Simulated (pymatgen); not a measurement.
# Powder pattern of Cr₂CuO₄

Cr₂CuO₄ is tetragonal, space group I4₁/amd (No. 141). The X-ray powder pattern was calculated from the crystal structure from 5° to 60° for Cu Kα radiation (1.5418 Å) (kinematic theory, neutral, spherical atoms, B factors of 0.5 to 0.6 Å²). Lines under 1 % of the strongest are left out.

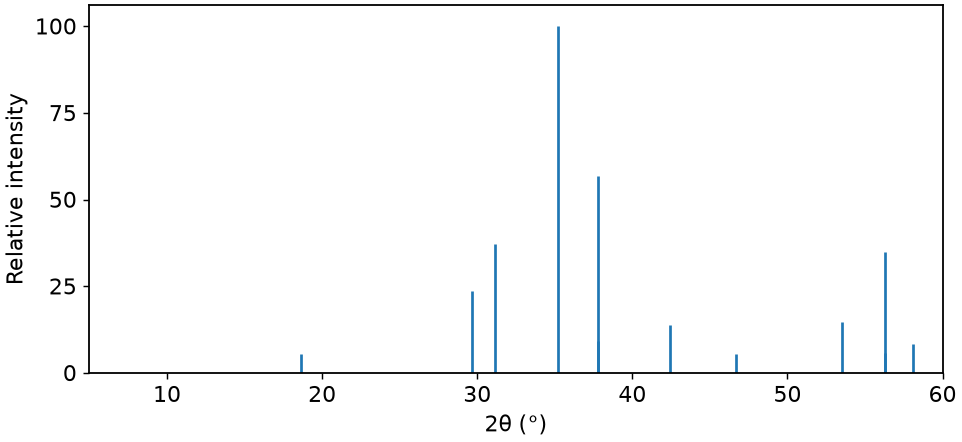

## Read from the plot

1. Which spacing of lattice planes gives the strongest line?
2. Where would the line at 31.12° stand with Co Kα radiation (1.79026 Å)?
3. (200) stands at 29.64° and (004) at 46.70°. What are a and c of this tetragonal cell?
4. How many lines reach a fifth of the strongest?

## Answers

1. d = λ / (2 sin θ) = 1.5418 / (2 × sin 17.615°) = 2.547 Å; the planes are (211).
2. The spacing stays at 2.873 Å, so sin θ = 1.79026 / (2 × 2.873) = 0.3115 and 2θ = 36.3°.
3. (200) gives a = d√(h² + k²) = 3.014 × 2.000 = 6.03 Å; (004) gives c = 4d = 4 × 1.945 = 7.78 Å.
4. Five: at 29.6°, 31.1°, 35.2°, 37.8° and 56.3°.

The run (pymatgen, X-ray powder pattern, Cr2CuO4) took 1.5 s on 1 thread of Arm Neoverse V1, shared host.
